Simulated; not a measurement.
# Atomic motion in the optical modes of Al

Al in the hexagonal space group P6₃/mmc; a = 2.812 Å and c = 9.267 Å. The arrows show how the atoms move in three of the vibrations at the zone centre; half a period later all arrows turn round. Modes computed with LDA by linear response on a 5 × 5 × 1 mesh of wavevectors (a plane-wave cutoff of 420 eV and 15 × 15 × 4 k-points), at the computed lattice constants.

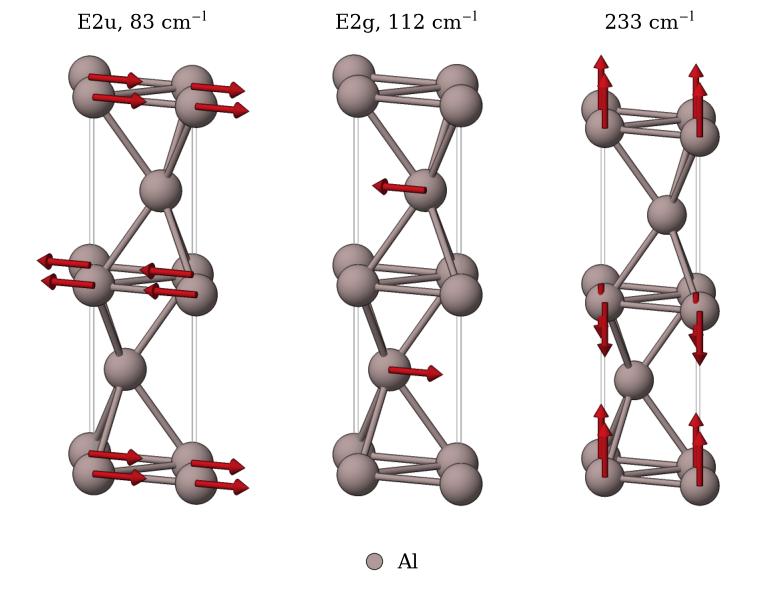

- The E2u mode at 83 cm⁻¹ is twofold, so the motion can also point elsewhere.
- The E2g mode at 112 cm⁻¹ is twofold, so the motion can also point elsewhere.
- The mode at 233 cm⁻¹.

Al normally takes another structure (Fm3̄m).

The underlying crystal structure is not the ambient form of Al, or its cell was measured under non-ambient conditions.

The run (DFPT phonons, LDA, Al, 4 atoms, k-mesh 15×15×4, cutoff 420 eV, q-mesh 5×5×1) took 3.5 min on 2 threads of Arm Neoverse V2, shared host.
